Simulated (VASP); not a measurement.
# Mg₂Si and Mg₂Ge side by side

Mg₂Si and Mg₂Ge in one structure type (Fm3̄m), both computed with PBE in VASP. They differ in one element alone, Si and Ge, which stand in one column of the periodic table. Each panel has its zero at its own valence-band top.

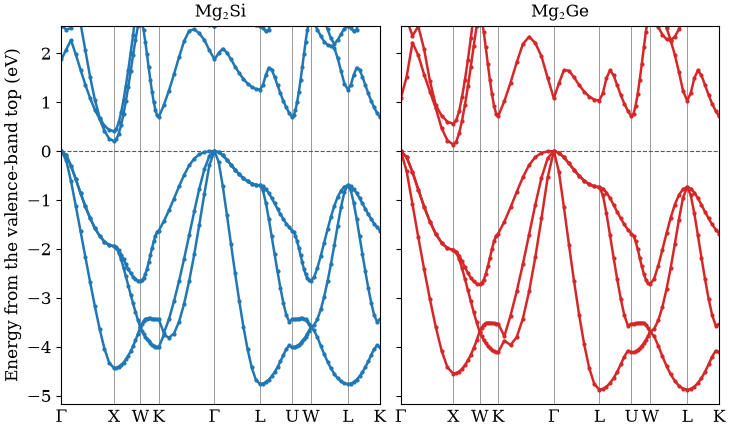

| compound | a (Å) | gap on the path (eV) | kind | valence top | conduction bottom |
| --- | --- | --- | --- | --- | --- |
| Mg₂Si | 6.35 | 0.20 | indirect | Γ | X |
| Mg₂Ge | 6.37 | 0.13 | indirect | Γ | X |

From Mg₂Si to Mg₂Ge the gap falls, from 0.20 to 0.13 eV. Both gaps are indirect on this path. Spin–orbit coupling is left out, which matters most for the heaviest of them.

Wall times of the underlying runs (VASP, SCF and bands, PBE, 3 atoms, k-mesh 6×6×6), on shared hosts:

| formula | cutoff | hardware | wall time |
| --- | --- | --- | --- |
| Mg2Si | 300 eV | 8 MPI ranks of AMD EPYC 7R43 (Zen 3) | 7 s |
| Mg2Ge | 360 eV | 4 MPI ranks of Intel Xeon Platinum 8559C (Emerald Rapids) | 13 s |
